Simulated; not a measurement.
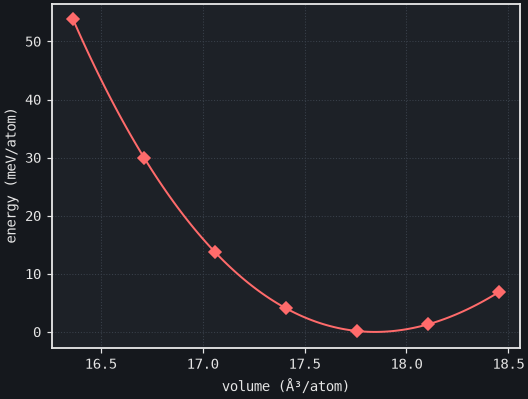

The figure shows the energy against volume.

Method: all-electron LAPW DFT, no spin polarisation; energies at scaled volumes of the given cell, shape and fractions fixed, counted from the fit's minimum, third-order Birch-Murnaghan fit. Level: PBE.

For which of these solids was it computed?
A. HfIn₄SiO₆, C2 (No. 5)
B. AgAu, R-3m (No. 166)
C. InAg, Pm-3m (No. 221)

B, AgAu: energy from 0.16 meV/atom to 53.79 meV/atom, V0 17.85 Å³/atom, B0 115 GPa. The others give: HfIn₄SiO₆, energy from 0.05 meV/atom to 21.58 meV/atom, V0 15.72 Å³/atom, B0 120 GPa; InAg, energy from 0.01 meV/atom to 40.52 meV/atom, V0 21.58 Å³/atom, B0 53.4 GPa.

For AgAu, limits of the calculation: spin-orbit coupling left out, heavy elements; shape and atomic fractions are frozen while scaling, which makes layered, chain and framework solids too stiff.

For HfIn₄SiO₆, limits of the calculation: shape and atomic fractions are frozen while scaling, which makes layered, chain and framework solids too stiff.

Timing: 3 timed runs behind this (PBE equation of state; inputs of 2 to 12 atoms) took 2.1 to 6.6 min of wall time each, on 1 to 8 threads of various AMD EPYC, Arm Neoverse and Intel Xeon processors. The hosts were shared, and the program was a development build.
